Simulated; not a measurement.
# AlP: X-ray emission and the states behind it

AlP in the cubic space group F4̄3m, a = 5.451 Å. A PBE calculation by the program (a plane-wave cutoff of 420 eV and 10 × 10 × 10 k-points); the density of states was taken on 16 × 16 × 16 k-points. Each emission line was made from the density of states around the emitting atom, broadened by 0.8 eV (Gaussian, full width), by the core hole's lifetime and by 0.08 eV more for each eV of depth, for the lifetime of the hole that is left in the band, without transition matrix elements; energies count from the valence-band top, not from the core level.

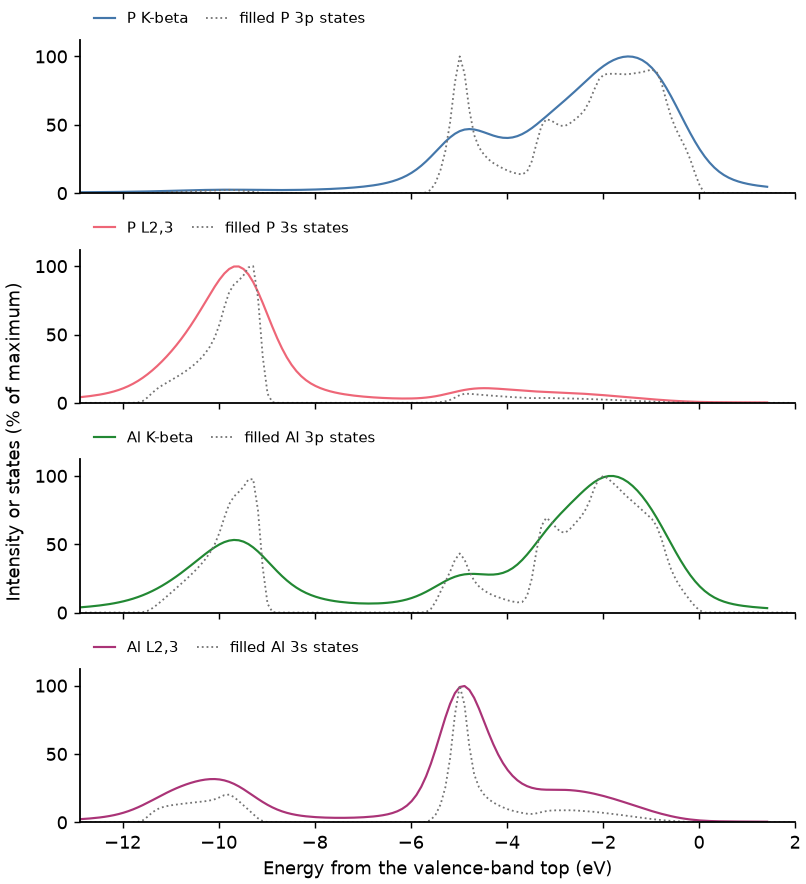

Maxima of at least 15 % of a line's height: P K-beta at −4.8 eV (47 %) and −1.5 eV (100 %); P L2,3 at −9.6 eV; Al K-beta at −9.7 eV (53 %), −4.7 eV (28 %) and −1.8 eV (100 %); Al L2,3 at −10.1 eV (32 %) and −4.9 eV (100 %). Each line shows only some of the states around its own atom: P K-beta the p states of P; P L2,3 the s and d states of P (this run's projection holds P 3s alone); Al K-beta the p states of Al; Al L2,3 the s and d states of Al (this run's projection holds Al 3s alone).

Cost of the run (SCF, bands and DOS, PBE, AlP, 2 atoms, k-mesh 10×10×10, cutoff 420 eV, dense mesh 16×16×16): 2.3 s of wall time on 4 threads of Intel Xeon Platinum 8581C at 2.10GHz (Emerald Rapids), shared host.
